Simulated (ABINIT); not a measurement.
# Neighbours in CuAu₃, shell by shell

CuAu₃ in the cubic space group Pm3̄m, a = 3.942 Å. Cell and atoms were relaxed with LDA in ABINIT.

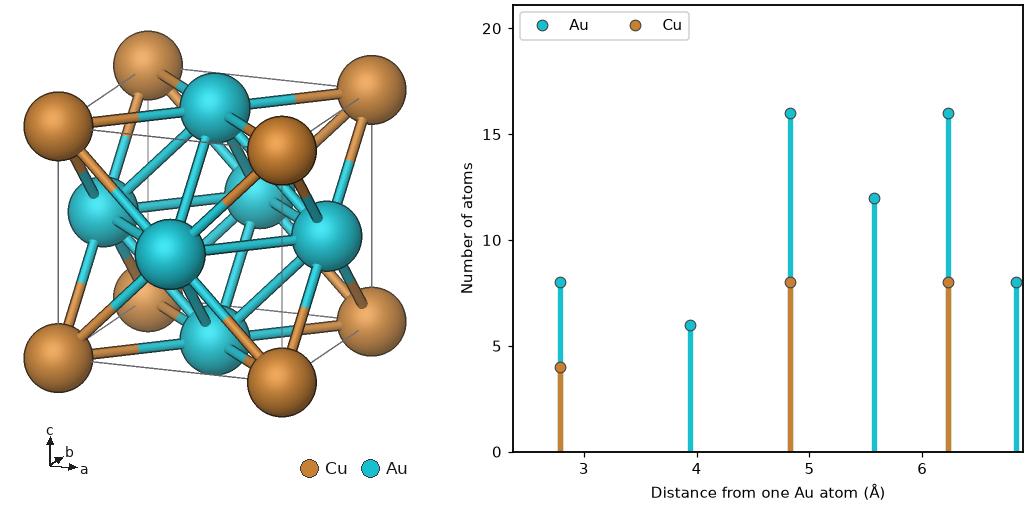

Counting outward from one Au, the atoms come in shells: 8 Au at 2.79 Å, 4 Cu at 2.79 Å, 6 Au at 3.94 Å and 16 Au at 4.83 Å. These are the distances at which a pair distribution function of the crystal peaks. The nearest atoms are Au themselves.

| distance (Å) | element | atoms |
| --- | --- | --- |
| 2.787 | Au | 8 |
| 2.787 | Cu | 4 |
| 3.942 | Au | 6 |
| 4.827 | Au | 16 |
| 4.827 | Cu | 8 |
| 5.574 | Au | 12 |
| 6.232 | Au | 16 |
| 6.232 | Cu | 8 |
| 6.827 | Au | 8 |

The run (ABINIT, relax cell and atoms, LDA, CuAu3, 4 atoms, k-mesh 8×8×8, cutoff 544.2 eV) took 2.1 min on 4 MPI ranks of AMD EPYC 9R45 (Zen 5), shared host.
